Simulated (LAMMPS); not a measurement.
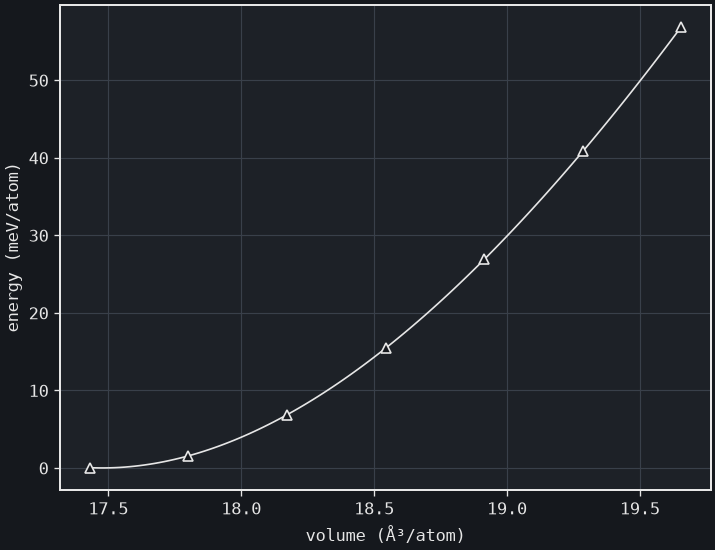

Plotted: energy against volume for Ga, space group C2/c (No. 15).

The given structure:
```yaml
crystal:
  lattice:
    - [1.38300, -4.02650, 0.00000]
    - [1.38300, 4.02650, 0.00000]
    - [-0.11745, 0.00000, 3.32993]
  atoms:
    - { symbol: Ga, position: [0.13100, 0.86900, 0.75000] }
    - { symbol: Ga, position: [0.86900, 0.13100, 0.25000] }
```

How it was computed, with LAMMPS 22 Jul 2025 update 4: interatomic potential or force field; energies at scaled volumes of the given cell, shape and fractions fixed unless a setting frees them, counted from the fit's minimum, third-order Birch-Murnaghan fit.

- method: analytic-bond-order
- potentials: GaAs.bop.table

From this curve and the settings, what does the calculation give for the pressure at the same points?

The pressure falls from 0.21 GPa at volume 17.43 Å³/atom to −7.35 GPa at 19.66 Å³/atom, and changes sign near 17.48 Å³/atom.

```csv
volume (Å³/atom),pressure (GPa)
17.43,0.21
17.80,-1.51
18.17,-3.03
18.54,-4.36
18.91,-5.51
19.28,-6.51
19.66,-7.35
```

Note: the fit and the printed pressures don't fully agree, or the minimum lies near the end of the range; shape and atomic fractions are frozen while scaling, which makes layered, chain and framework solids too stiff.

The LAMMPS run behind this needed 0.13 s (wall time) on one thread of Arm Neoverse V2. Launch command: `lmp -in in.lammps -log none -nocite`. The host was shared with other jobs, which can slow a run.
